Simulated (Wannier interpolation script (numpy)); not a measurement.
# TaC under strain: spin Hall conductivity

TaC (space group Fm3̄m, No. 225), a = 4.446 Å. The run is a PBE calculation with spin–orbit coupling in Quantum ESPRESSO; Wannier functions (5 × 5 × 5 k-points) carry it to the 100 × 100 × 100 points of the sum, with Fermi occupations at 300 K. Here σ^z_xy means spin along z carried along x by a field along y, in units of (ħ/e) S/cm; papers that use ħ/2e print twice the number. The other runs stretch or squeeze this cell along z and keep its volume.

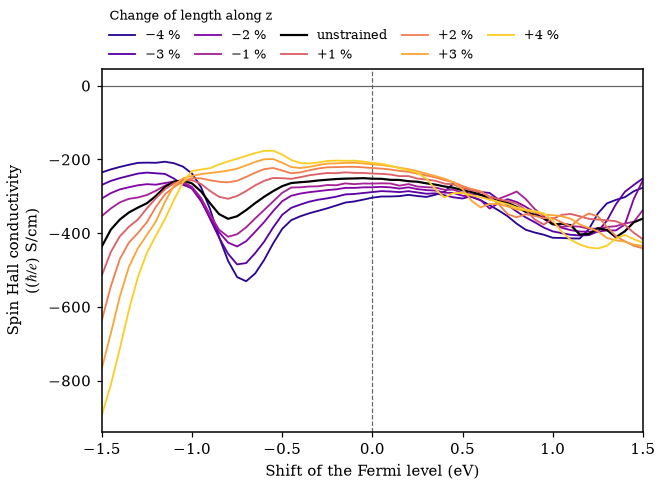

| change of length along z | spin Hall conductivity σ^z_xy at the Fermi level ((ħ/e) S/cm) |
| --- | --- |
| −4 % | −304 |
| −3 % | −289 |
| −2 % | −276 |
| −1 % | −266 |
| unstrained | −252 |
| +1 % | −238 |
| +2 % | −223 |
| +3 % | −213 |
| +4 % | −209 |

At the Fermi level the spin Hall conductivity σ^z_xy rises steadily from −304 to −209 (ħ/e) S/cm as the cell goes from squeezed to stretched along z. Each curve has its own Fermi level as zero. The sums over the strained cells run over 80 × 80 × 80 points. Impurity scattering (skew scattering, side jump) isn't included.

Measured cost of this study's runs, whether or not they are used above (PBE, spin-orbit, TaC, 2 atoms, cutoff 952.4 eV), on shared hosts:

| program | run | k-mesh | hardware | runs | wall time |
| --- | --- | --- | --- | --- | --- |
| Quantum ESPRESSO's pw.x | SCF | 8×8×8 | 4 MPI ranks of Arm Neoverse V2 | 9 | 9.4 to 20 s each |
| Quantum ESPRESSO's pw.x | states at fixed density | 5×5×5 | 4 MPI ranks of Arm Neoverse V2 | 9 | 55 to 67 s each |
| Wannier interpolation script | sums over meshes up to 100×100×100 | 5×5×5 | 4 threads of Arm Neoverse V2 | 1 | 23 s |
| Wannier interpolation script | sums over meshes up to 80×80×80 | 5×5×5 | 4 threads of Arm Neoverse V2 | 8 | 25 to 26 s each |

Each time is that of one step. Some steps read the files of earlier runs, which need not all be listed here.
